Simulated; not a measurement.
# C₆H₆: single points with varied inputs, part 2 of 2

Gaussian basis; the settings change from run to run. Earlier steps stand in the parts before.

**9. PBEsol/def2-TZVP**

Contents of in.yaml:

```yaml
crystal:
  periodic: [false, false, false]
  atoms:
    - {symbol: C, position_ang: [-0.834175, -0.779334, -0.228605]}
    - {symbol: C, position_ang: [0.569451, -0.663472, -0.777682]}
    - {symbol: C, position_ang: [0.352103, -0.870247, 0.703897]}
    - {symbol: C, position_ang: [0.306636, 0.662584, 0.911165]}
    - {symbol: C, position_ang: [-0.879613, 0.753510, -0.021375]}
    - {symbol: C, position_ang: [0.524030, 0.869359, -0.570406]}
    - {symbol: H, position_ang: [-1.597188, -1.514530, -0.443157]}
    - {symbol: H, position_ang: [1.082095, -1.293386, -1.491221]}
    - {symbol: H, position_ang: [0.667226, -1.688075, 1.336816]}
    - {symbol: H, position_ang: [0.578547, 1.300057, 1.740878]}
    - {symbol: H, position_ang: [-1.685764, 1.473607, -0.039136]}
    - {symbol: H, position_ang: [0.993551, 1.694727, -1.087175]}
basis:
  gaussian: {orbitals: def2-TZVP}
hamiltonian: {xc: {name: PBEsol}}
output: {forces: true}
```

Command:

```
$ dft run in.yaml --threads 4 --pin off --events-out ev --progress --plain --max-ram 10444MiB
```

What it wrote:

```text
Functional definition: PBEsol
  name "PBEsol"
  cite "Perdew et al., Phys. Rev. Lett. 100, 136406 (2008) doi:10.1103/PhysRevLett.100.136406"
  cite "Perdew, Burke & Ernzerhof, Phys. Rev. Lett. 77, 3865 (1996) doi:10.1103/PhysRevLett.77.3865"
  parent pbesol
  exchange = pbesol_x
  correlation = pbesol_c
1344 factors; their error is unknown
mean field evaluation 1: about -6265.4121 eV, gradient 8.2e1 eV
mean field evaluation 2: about -6209.9665 eV, gradient 1.8e2 eV
mean field evaluation 4: about -6281.8287 eV, gradient 2.4e0 eV
mean field evaluation 8: about -6281.7695 eV, gradient 8.1e-2 eV
mean field evaluation 16: about -6281.7695 eV, gradient 7.6e-5 eV
mean field -6281.76951712 eV, -230.8507718180 hartree, gradient 7.7e-5 eV, S^2 0.000000; 0 other end points of the search recorded, 0 dependent functions left out
the calculation of the forces begins
reference -6281.76956172 eV, -230.8507734569 hartree; 21, 21 occupied and 201, 201 virtual orbitals, 1344 factors
Total energy: -6281.76956172 eV, -230.8507734569 hartree
Atom 0 at    -0.834175    -0.779334    -0.228605 Å, force    -0.075947     0.092928     0.001573 eV/Å
Atom 1 at     0.569451    -0.663472    -0.777682 Å, force     0.043229     0.102706    -0.044497 eV/Å
Atom 2 at     0.352103    -0.870247     0.703897 Å, force     0.024358     0.085222     0.080897 eV/Å
Atom 3 at     0.306636     0.662584     0.911165 Å, force     0.030309    -0.102011     0.055368 eV/Å
Atom 4 at    -0.879613     0.753510    -0.021375 Å, force    -0.070469    -0.094321    -0.023163 eV/Å
Atom 5 at     0.524030     0.869359    -0.570406 Å, force     0.048439    -0.084535    -0.070227 eV/Å
Atom 6 at    -1.597188    -1.514530    -0.443157 Å, force    -0.253784    -0.253428    -0.072619 eV/Å
Atom 7 at     1.082095    -1.293386    -1.491221 Å, force     0.170973    -0.218350    -0.238739 eV/Å
Atom 8 at     0.667226    -1.688075     1.336816 Å, force     0.105147    -0.280951     0.209612 eV/Å
Atom 9 at     0.578547     1.300057     1.740878 Å, force     0.090386     0.220869     0.277449 eV/Å
Atom 10 at    -1.685764     1.473607    -0.039136 Å, force    -0.268684     0.248371    -0.004772 eV/Å
Atom 11 at     0.993551     1.694727    -1.087175 Å, force     0.156043     0.283499    -0.170882 eV/Å
Dipole moment:     0.000003     0.000000     0.000000 e Å
```

It took 0.8 s on 4 threads of AMD EPYC 9R45, shared host; peak memory 0.28 GiB.

Largest force 0.366 eV/Å, dipole 0.00 D.

**10. wB97X/cc-pVTZ-DK**

Changes to in.yaml since step 9:

```diff
@@ -16,4 +16,4 @@
 basis:
-  gaussian: {orbitals: def2-TZVP}
-hamiltonian: {xc: {name: PBEsol}}
+  gaussian: {orbitals: cc-pVTZ-DK}
+hamiltonian: {xc: {name: wB97X}}
 output: {forces: true}
```

Same command.

What it wrote:

```text
Functional definition: wB97X
  name "wB97X"
  cite "Chai & Head-Gordon, J. Chem. Phys. 128, 084106 (2008) doi:10.1063/1.2834918"
  cite "Becke, J. Chem. Phys. 107, 8554 (1997) doi:10.1063/1.475007"
  parameter omega = 0.3/bohr
  parameter cx = 0.157706
  parameter cx1 = 0.726479
  parameter cx2 = 1.04760
  parameter cx3 = -5.70635
  parameter cx4 = 13.2794
  parameter css1 = -4.33879
  parameter css2 = 18.2308
  parameter css3 = -31.7430
  parameter css4 = 17.2901
  parameter cos1 = 2.37031
  parameter cos2 = -11.3995
  parameter cos3 = 6.58405
  parameter cos4 = -3.78132
  # The coefficients of nought are those of the uniform gas.
  exchange = spin_sum(e_x_unif_sr(omega)*poly(b97_u_x, 1 - cx, cx1, cx2, cx3, cx4)) + cx*exact_x_sr(omega)
      + exact_x_lr(omega)
  correlation = spin_sum(e_c_pw_same_spin*poly(b97_u_same, 1, css1, css2, css3, css4))
      + integral(e_c_pw_opposite_spin*poly(b97_u_opposite, 1, cos1, cos2, cos3, cos4))
1350 factors; their error is unknown
359 factors; integrals over basis functions are off by at most 5.2e-6 eV
mean field evaluation 1: about -6313.2341 eV, gradient 4.5e1 eV
mean field evaluation 2: about -6314.5036 eV, gradient 4.0e1 eV
mean field evaluation 4: about -6317.8614 eV, gradient 4.7e-1 eV
mean field evaluation 8: about -6317.8459 eV, gradient 1.1e-2 eV
mean field evaluation 16: about -6317.8459 eV, gradient 3.9e-5 eV
mean field -6317.84591428 eV, -232.1765549599 hartree, gradient 3.8e-5 eV, S^2 0.000000; 0 other end points of the search recorded, 0 dependent functions left out
the calculation of the forces begins
reference -6317.84588229 eV, -232.1765537845 hartree; 21, 21 occupied and 243, 243 virtual orbitals, 1350 factors
Total energy: -6317.84588229 eV, -232.1765537845 hartree
Relativity: scalar
Atom 0 at    -0.834175    -0.779334    -0.228605 Å, force     0.031414    -0.051039    -0.002806 eV/Å
Atom 1 at     0.569451    -0.663472    -0.777682 Å, force    -0.016635    -0.051693     0.014939 eV/Å
Atom 2 at     0.352103    -0.870247     0.703897 Å, force    -0.010244    -0.045113    -0.032112 eV/Å
Atom 3 at     0.306636     0.662584     0.911165 Å, force    -0.012697     0.051406    -0.019289 eV/Å
Atom 4 at    -0.879613     0.753510    -0.021375 Å, force     0.028294     0.051635     0.011752 eV/Å
Atom 5 at     0.524030     0.869359    -0.570406 Å, force    -0.019868     0.044798     0.027516 eV/Å
Atom 6 at    -1.597188    -1.514530    -0.443157 Å, force     0.055520     0.059695     0.016463 eV/Å
Atom 7 at     1.082095    -1.293386    -1.491221 Å, force    -0.037622     0.052284     0.052692 eV/Å
Atom 8 at     0.667226    -1.688075     1.336816 Å, force    -0.023335     0.065900    -0.045085 eV/Å
Atom 9 at     0.578547     1.300057     1.740878 Å, force    -0.019660    -0.052836    -0.061166 eV/Å
Atom 10 at    -1.685764     1.473607    -0.039136 Å, force     0.059000    -0.058624     0.000447 eV/Å
Atom 11 at     0.993551     1.694727    -1.087175 Å, force    -0.034167    -0.066412     0.036648 eV/Å
Dipole moment:     0.000010     0.000000     0.000002 e Å
```

It took 3.8 s on 4 threads of AMD EPYC 9R45, shared host; peak memory 1 GiB.

Largest force 0.083 eV/Å, dipole 0.00 D.

**11. The runs in one table**

```tsv
level	charge	multiplicity	geometry	functions	energy (eV)	time
B2GP-PLYP/def2-TZVP	-1	2	shaken	222	-6304.757	14 s
wPBEh/STO-3G	0	1	relaxed	36	-6232.325	0.25 s
MP2/def2-TZVPP	0	1	relaxed	270	-6300.784	3.5 s
wPBEh/6-31G	0	1	relaxed, point charge	66	-6305.701	0.4 s
HSE06/6-31G	0	1	shaken	66	-6297.322	0.4 s
r2SCANh/pcseg-2	0	1	relaxed	264	-6312.800	1.4 s
wB97M-V/pcseg-2	0	1	scaled	264	-6299.652	3.2 s
PBEsol/def2-TZVP	0	1	relaxed	222	-6281.770	0.8 s
wB97X/cc-pVTZ-DK	0	1	relaxed	264	-6317.846	3.8 s
```

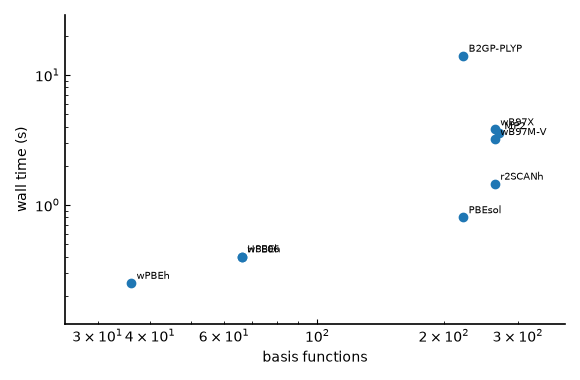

Wall time against the number of basis functions (shared host).

**12. Results**

What follows sums up all 2 parts.

```
                                         quantity                      value
                                             runs                          9
                                         quickest       wPBEh/STO-3G, 0.25 s
                                          slowest  B2GP-PLYP/def2-TZVP, 14 s
spread of total energies, same state and geometry                    85.5 eV
                  dipole, same state and geometry             0.00 to 0.00 D
```

B2GP-PLYP/def2-TZVP took 56 times as long as wPBEh/STO-3G. The jobs differ in tasks and options as well as level. The totals spread over 86 eV; they can't be compared across methods or bases. At the PBE0-D4/def2-TZVP geometry and in the same state, the sound runs without point charges leave forces up to 0.54 eV/Å (MP2/def2-TZVPP), against 4.6 eV/Å where the atoms were moved.
